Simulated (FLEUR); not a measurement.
# Magnetic state of TiBrO from several starts, part 2 of 3

Does TiBrO prefer parallel or opposed moments?

FLEUR MaX-R8.1; PBE with U = 3 eV on Ti d; all-electron FLAPW, Dirac cores, scalar-relativistic bands.

So far. Step 2 (Run 1 (ferro ++)): After 33 cycles the largest moment stands at 0.885 μB.

## 3. Order 2, typed as antiferro +-

Another pattern of signs weighs the neighbour shells otherwise.

Input file inp.xml:

```
<?xml version="1.0" encoding="UTF-8" standalone="no"?>
<fleurInput fleurInputVersion="0.39">
   <comment>
      TiBrO
   </comment>
   <calculationSetup>
      <cutoffs Kmax="4.4" Gmax="13.2" GmaxXC="13.2" numbands="0"/>
      <scfLoop itmax="120" minDistance="0.0001" maxIterBroyd="15" imix="Anderson" alpha="0.05" precondParam="0.0" spinf="2.0" sdNocoIR="T"/>
      <coreElectrons ctail="T" frcor="F" kcrel="0" coretail_lmax="0"/>
      <xcFunctional name="pbe" relativisticCorrections="F"/>
      <magnetism jspins="2"/>
      <soc l_soc="F" theta="0.0" phi="0.0" spav="F"/>
      <expertModes spex="0" secvar="F"/>
      <geometryOptimization l_f="F" forcealpha="1.0" forcemix="BFGS" epsdisp="0.00001" epsforce="0.00001"/>
      <ldaU l_linMix="F" mixParam="0.05" spinf="1.0"/>
   </calculationSetup>
   <cell>
      <bzIntegration valenceElectrons="50.0" mode="hist" fermiSmearingEnergy="0.00183747">
         <kPointListSelection listName="default-1"/>
         <xi:include xmlns:xi="http://www.w3.org/2001/XInclude" href="kpts.xml"> </xi:include>
      </bzIntegration>
      <xi:include xmlns:xi="http://www.w3.org/2001/XInclude" href="sym.xml"> </xi:include>
      <bulkLattice scale="1.0">
         <bravaisMatrix>
            <row-1>    6.5894749964801997     0.0000000000000000     0.0000000000000000</row-1>
            <row-2>    0.0000000000000000     7.1563928338601999     0.0000000000000000</row-2>
            <row-3>    0.0000000000000000     0.0000000000000000    16.1174741167133995</row-3>
         </bravaisMatrix>
      </bulkLattice>
   </cell>
   <atomSpecies>
      <species name="Titanium (1.002" element="Ti" atomicNumber="22">
         <mtSphere radius="2.3" gridPoints="761" logIncrement="0.016"/>
         <atomicCutoffs lmax="8" lnonsphr="6"/>
         <electronConfig flipSpins="F">
            <coreConfig>(1s1/2) (2s1/2) (2p1/2) (2p3/2)</coreConfig>
            <valenceConfig>(3s1/2) (3p1/2) (3p3/2) (4s1/2) (3d3/2) (3d5/2)</valenceConfig>
            <stateOccupation state="(3d3/2)" spinUp="0.4" spinDown="0.4"/>
            <stateOccupation state="(3d5/2)" spinUp="1.101" spinDown="0.099"/>
         </electronConfig>
         <energyParameters s="4" p="4" d="3" f="4"/>
         <ldaU l="2" U="3.0" J="0.0" l_amf="F"/>
         <lo type="SCLO" l="0" n="3" eDeriv="0"/>
         <lo type="SCLO" l="1" n="3" eDeriv="0"/>
      </species>
      <species name="Titanium (-1.002" element="Ti" atomicNumber="22">
         <mtSphere radius="2.3" gridPoints="761" logIncrement="0.016"/>
         <atomicCutoffs lmax="8" lnonsphr="6"/>
         <electronConfig flipSpins="F">
            <coreConfig>(1s1/2) (2s1/2) (2p1/2) (2p3/2)</coreConfig>
            <valenceConfig>(3s1/2) (3p1/2) (3p3/2) (4s1/2) (3d3/2) (3d5/2)</valenceConfig>
            <stateOccupation state="(3d3/2)" spinUp="0.4" spinDown="0.4"/>
            <stateOccupation state="(3d5/2)" spinUp="0.099" spinDown="1.101"/>
         </electronConfig>
         <energyParameters s="4" p="4" d="3" f="4"/>
         <ldaU l="2" U="3.0" J="0.0" l_amf="F"/>
         <lo type="SCLO" l="0" n="3" eDeriv="0"/>
         <lo type="SCLO" l="1" n="3" eDeriv="0"/>
      </species>
      <species name="Bromine (Br)" element="Br" atomicNumber="35">
         <mtSphere radius="2.39" gridPoints="791" logIncrement="0.016"/>
         <atomicCutoffs lmax="8" lnonsphr="6"/>
         <electronConfig flipSpins="F">
            <coreConfig>(1s1/2) (2s1/2) (2p1/2) (2p3/2) (3s1/2) (3p1/2) (3p3/2) (3d3/2) (3d5/2)</coreConfig>
            <valenceConfig>(4s1/2) (4p1/2) (4p3/2)</valenceConfig>
            <stateOccupation state="(4p1/2)" spinUp="0.833333" spinDown="0.833333"/>
            <stateOccupation state="(4p3/2)" spinUp="1.666667" spinDown="1.666667"/>
         </electronConfig>
         <energyParameters s="4" p="4" d="4" f="4"/>
      </species>
      <species name="Oxygen (O)" element="O" atomicNumber="8">
         <mtSphere radius="1.3" gridPoints="431" logIncrement="0.024"/>
         <atomicCutoffs lmax="6" lnonsphr="4"/>
         <electronConfig flipSpins="F">
            <coreConfig>(1s1/2)</coreConfig>
            <valenceConfig>(2s1/2) (2p1/2) (2p3/2)</valenceConfig>
            <stateOccupation state="(2p1/2)" spinUp="0.666667" spinDown="0.666667"/>
            <stateOccupation state="(2p3/2)" spinUp="1.333333" spinDown="1.333333"/>
         </electronConfig>
         <energyParameters s="2" p="2" d="3" f="4"/>
      </species>
   </atomSpecies>
   <atomGroups>
      <atomGroup species="Titanium (1.002">
         <relPos label="                   1">.0000000000 1.000/2.000 .1108000000</relPos>
         <force calculate="T" relaxXYZ="TTT"/>
      </atomGroup>
      <atomGroup species="Titanium (-1.002">
         <relPos label="                   2">1.000/2.000 .0000000000 -.1108000000</relPos>
         <force calculate="T" relaxXYZ="TTT"/>
      </atomGroup>
      <atomGroup species="Bromine (Br)">
         <relPos label="                   3">1.000/2.000 1.000/2.000 .3280000000</relPos>
         <force calculate="T" relaxXYZ="TTT"/>
      </atomGroup>
      <atomGroup species="Bromine (Br)">
         <relPos label="                   4">.0000000000 .0000000000 -.3280000000</relPos>
         <force calculate="T" relaxXYZ="TTT"/>
      </atomGroup>
      <atomGroup species="Oxygen (O)">
         <relPos label="                   5">1.000/2.000 1.000/2.000 -.0550000000</relPos>
         <force calculate="T" relaxXYZ="TTT"/>
      </atomGroup>
      <atomGroup species="Oxygen (O)">
         <relPos label="                   6">.0000000000 .0000000000 .0550000000</relPos>
         <force calculate="T" relaxXYZ="TTT"/>
      </atomGroup>
   </atomGroups>
   <output dos="F" band="F" slice="F">
      <bandDOS minEnergy="-.5*Htr" maxEnergy="0.5*Htr" sigma="0.015" storeEVData="T"/>
      <plotting iplot="0" polar="F">
         <plot TwoD="T" vec1="  1.0  0.0  0.0" vec2="  0.0  1.0  0.0" vec3="  0.0  0.0  1.0" zero="  0.0  0.0  0.0" file="plot"/>
      </plotting>
      <moessbauerParams electricFieldGradient="F" isomerShift="F" coreHyperfine="F" valenceHyperfine="F"/>
   </output>
</fleurInput>
```

Input file crystal.txt:

```
TiBrO
&input film=F cartesian=F /
3.48700000000  0.00000000000  0.00000000000
0.00000000000  3.78700000000  0.00000000000
0.00000000000  0.00000000000  8.52900000000
1.8897261246
1.0 1.0 1.0

6
22 0.00000000000  0.50000000000  0.11080000000 : 1.002
22 0.50000000000  0.00000000000  0.88920000000 : -1.002
35 0.50000000000  0.50000000000  0.32800000000
35 0.00000000000  0.00000000000  0.67200000000
8 0.50000000000  0.50000000000  0.94500000000
8 0.00000000000  0.00000000000  0.05500000000

&kpt div1=8 div2=6 div3=4 gamma=T /
```

Launch:

```
$ OMP_NUM_THREADS=1 inpgen -f crystal.txt > inpgen.log  # inp.xml is then edited as shown
$ OMP_NUM_THREADS=1 mpirun -n 4 fleur_MPI > fleur.log
```

What it wrote:

```text
[banner, memory and clock lines left out]
Welcome to FLEUR        (www.flapw.de)
      MaX-Release 8.1          (www.max-centre.eu)

 ========== k-point set info ==========
 Selected k-point list: default-1
 k-point list type: mesh
 8 x 6 x 4
 Number of k points: 60

 [... set-up left out ...]
 no density matrix found ... skipping LDA+U
 Reset of history
 Iteration:     1   Distance:      17.16244726 me/bohr^3
 Iteration:     2   Distance:      15.88516126 me/bohr^3
 Iteration:     3   Distance:      13.57680026 me/bohr^3
 Iteration:     4   Distance:       7.08998226 me/bohr^3
 Iteration:     5   Distance:       6.65042549 me/bohr^3
 Iteration:     6   Distance:       3.13955993 me/bohr^3
 Iteration:     7   Distance:       3.29892650 me/bohr^3
 Iteration:     8   Distance:       2.15243498 me/bohr^3
[... lines left out ...]
[... 32 iterations left out ...]
[... lines left out ...]
 Iteration:    47   Distance:       0.84572934 me/bohr^3
 Iteration:    48   Distance:       0.91669480 me/bohr^3
 Iteration:    49   Distance:       0.91813004 me/bohr^3
 Iteration:    50   Distance:       0.98650835 me/bohr^3
 Iteration:    51   Distance:       0.98641872 me/bohr^3
 Iteration:    52   Distance:       0.75523318 me/bohr^3

--- out.xml (last complete iteration) ---
<iteration numberForCurrentRun="   52" overallNumber="   52">
         [... left out ...]
         <bandgap value="0.0949668494" units="eV"/>
         <sumValenceSingleParticleEnergies value="-21.6435263001" units="Htr"/>
         <FermiEnergy value="0.2356318154" units="Htr"/>
         [... left out ...]
         <magneticMomentsInMTSpheres units="muBohr">
            <globalMagMoment atomType="1" vec="0.00000   0.00000   0.85933"/>
            <globalMagMoment atomType="2" vec="0.00000   0.00000  -0.85688"/>
            <globalMagMoment atomType="3" vec="0.00000   0.00000  -0.00413"/>
            <globalMagMoment atomType="4" vec="0.00000   0.00000   0.00407"/>
            <globalMagMoment atomType="5" vec="0.00000   0.00000   0.03811"/>
            <globalMagMoment atomType="6" vec="0.00000   0.00000  -0.03802"/>
         </magneticMomentsInMTSpheres>
         [... left out ...]
         <totalEnergy value="    -7071.5777529880" units="Htr">
            <sumOfEigenvalues value="    -4100.5559053345">
               <coreElectrons value="-4078.9123790345"/>
               <valenceElectrons value="-21.6435263001"/>
            </sumOfEigenvalues>
         [... left out ...]
            <freeEnergy value="-7071.5784359276"/>
            <extrapolationTo0K value="-7071.5780944578"/>
         </totalEnergy>
         [... left out ...]
         <ldaUDensityMatrixConvergence>
            <distance spin="1" distance="0.148677"/>
            <distance spin="2" distance="0.154692"/>
         </ldaUDensityMatrixConvergence>
         <densityConvergence units="me/bohr^3">
            <chargeDensity spin="1" distance="0.5167656514"/>
            <chargeDensity spin="2" distance="0.5394857354"/>
            <overallChargeDensity distance="0.7387868674"/>
            <spinDensity distance="0.7552331818"/>
         </densityConvergence>
      </iteration>
```

Wall time 40 min (4 MPI ranks of Arm Neoverse V1, shared host); peak memory 0.68 GiB.

The run was cut off at its time limit.

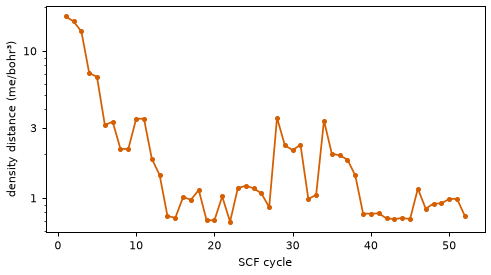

Distance of input and output densities by cycle.

After 52 cycles the density distance stands at 0.76 me/bohr³, above the threshold of 0.0001.

## 4. Run 3 (antiferro q=(0,1/2,0) +-+-)

Another pattern of signs weighs the neighbour shells otherwise.

This order needs a doubled cell of 12 atoms. The mesh is halved along the doubled vector, so that both cells sample the same points. The k list default-1 (kpts.xml, not shown) is a Γ-centred 8×3×4 mesh.

Edit inp.xml of step 3 so:

```diff
@@ -17,3 +17,3 @@
    <cell>
-      <bzIntegration valenceElectrons="50.0" mode="hist" fermiSmearingEnergy="0.00183747">
+      <bzIntegration valenceElectrons="100.0" mode="hist" fermiSmearingEnergy="0.00183747">
          <kPointListSelection listName="default-1"/>
@@ -25,3 +25,3 @@
             <row-1>    6.5894749964801997     0.0000000000000000     0.0000000000000000</row-1>
-            <row-2>    0.0000000000000000     7.1563928338601999     0.0000000000000000</row-2>
+            <row-2>    0.0000000000000000    14.3127856677203997     0.0000000000000000</row-2>
             <row-3>    0.0000000000000000     0.0000000000000000    16.1174741167133995</row-3>
@@ -84,3 +84,4 @@
       <atomGroup species="Titanium (1.002">
-         <relPos label="                   1">.0000000000 1.000/2.000 .1108000000</relPos>
+         <relPos label="                   1">-1.000/4.000 1.000/8.000 .1108000000</relPos>
+         <relPos label="                   3">1.000/4.000 -1.000/8.000 -.1108000000</relPos>
          <force calculate="T" relaxXYZ="TTT"/>
@@ -88,3 +89,4 @@
       <atomGroup species="Titanium (-1.002">
-         <relPos label="                   2">1.000/2.000 .0000000000 -.1108000000</relPos>
+         <relPos label="                   2">-1.000/4.000 -3.000/8.000 .1108000000</relPos>
+         <relPos label="                   4">1.000/4.000 3.000/8.000 -.1108000000</relPos>
          <force calculate="T" relaxXYZ="TTT"/>
@@ -92,3 +94,4 @@
       <atomGroup species="Bromine (Br)">
-         <relPos label="                   3">1.000/2.000 1.000/2.000 .3280000000</relPos>
+         <relPos label="                   5">1.000/4.000 1.000/8.000 .3280000000</relPos>
+         <relPos label="                   7">-1.000/4.000 -1.000/8.000 -.3280000000</relPos>
          <force calculate="T" relaxXYZ="TTT"/>
@@ -96,3 +99,4 @@
       <atomGroup species="Bromine (Br)">
-         <relPos label="                   4">.0000000000 .0000000000 -.3280000000</relPos>
+         <relPos label="                   6">1.000/4.000 -3.000/8.000 .3280000000</relPos>
+         <relPos label="                   8">-1.000/4.000 3.000/8.000 -.3280000000</relPos>
          <force calculate="T" relaxXYZ="TTT"/>
@@ -100,3 +104,4 @@
       <atomGroup species="Oxygen (O)">
-         <relPos label="                   5">1.000/2.000 1.000/2.000 -.0550000000</relPos>
+         <relPos label="                   9">1.000/4.000 1.000/8.000 -.0550000000</relPos>
+         <relPos label="                  11">-1.000/4.000 -1.000/8.000 .0550000000</relPos>
          <force calculate="T" relaxXYZ="TTT"/>
@@ -104,3 +109,4 @@
       <atomGroup species="Oxygen (O)">
-         <relPos label="                   6">.0000000000 .0000000000 .0550000000</relPos>
+         <relPos label="                  10">1.000/4.000 -3.000/8.000 -.0550000000</relPos>
+         <relPos label="                  12">-1.000/4.000 3.000/8.000 .0550000000</relPos>
          <force calculate="T" relaxXYZ="TTT"/>
```

Input file crystal.txt:

```
TiBrO
&input film=F cartesian=F /
3.48700000000  0.00000000000  0.00000000000
0.00000000000  7.57400000000  0.00000000000
0.00000000000  0.00000000000  8.52900000000
1.8897261246
1.0 1.0 1.0

12
22 0.00000000000  0.25000000000  0.11080000000 : 1.002
22 0.00000000000  0.75000000000  0.11080000000 : -1.002
22 0.50000000000  0.00000000000  0.88920000000 : 1.002
22 0.50000000000  0.50000000000  0.88920000000 : -1.002
35 0.50000000000  0.25000000000  0.32800000000
35 0.50000000000  0.75000000000  0.32800000000
35 0.00000000000  0.00000000000  0.67200000000
35 0.00000000000  0.50000000000  0.67200000000
8 0.50000000000  0.25000000000  0.94500000000
8 0.50000000000  0.75000000000  0.94500000000
8 0.00000000000  0.00000000000  0.05500000000
8 0.00000000000  0.50000000000  0.05500000000

&kpt div1=8 div2=3 div3=4 gamma=T /
```

What it wrote:

```text
[banner, memory and clock lines left out]
Welcome to FLEUR        (www.flapw.de)
      MaX-Release 8.1          (www.max-centre.eu)

 ========== k-point set info ==========
 Selected k-point list: default-1
 k-point list type: mesh
 0 x 0 x 0
 Number of k points: 36

 [... set-up left out ...]
 no density matrix found ... skipping LDA+U
 Reset of history
 Iteration:     1   Distance:      17.25129639 me/bohr^3
 Iteration:     2   Distance:      16.01941533 me/bohr^3
 Iteration:     3   Distance:      13.68919334 me/bohr^3
 Iteration:     4   Distance:       6.77901406 me/bohr^3
[...]
[... left out ...]
            <freeEnergy value="-14143.1417859091"/>
            <extrapolationTo0K value="-14143.1400259825"/>
         </totalEnergy>
         [... left out ...]
         <ldaUDensityMatrixConvergence>
            <distance spin="1" distance="0.026151"/>
            <distance spin="2" distance="0.017373"/>
         </ldaUDensityMatrixConvergence>
         <densityConvergence units="me/bohr^3">
            <chargeDensity spin="1" distance="0.0887607273"/>
            <chargeDensity spin="2" distance="0.0601044736"/>
            <overallChargeDensity distance="0.1060420087"/>
            <spinDensity distance="0.1083379956"/>
         </densityConvergence>
      </iteration>
```

It took 38 min on 4 MPI ranks; peak memory 1.3 GiB.

The run was cut off at its time limit.

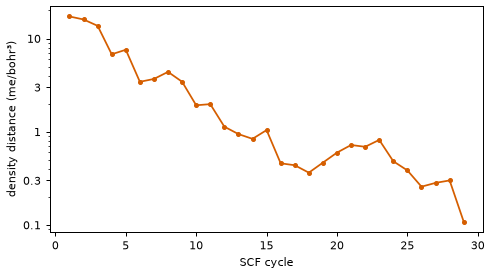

Distance of input and output densities by cycle.

After 29 cycles the density distance stands at 0.11 me/bohr³, above the threshold of 0.0001.

(Continued in part 3 of 3.)

[Logs and program files are shortened in this print: banners, set-up blocks, solver, clock and traceback lines can be left out without a mark of their own.]

[Logs are printed without paths, hosts, clocks, repeated set-up lines and the standing remarks that a program may print on its own settings, such as how far it seeks lower states.]

[Hosts, paths, dates, database ids (printed as entryN), source tags and the programs' standing remarks are cut or masked in the printed files.]

[Where a cell is said to come from a database of computed structures, the database is the Materials Project.]
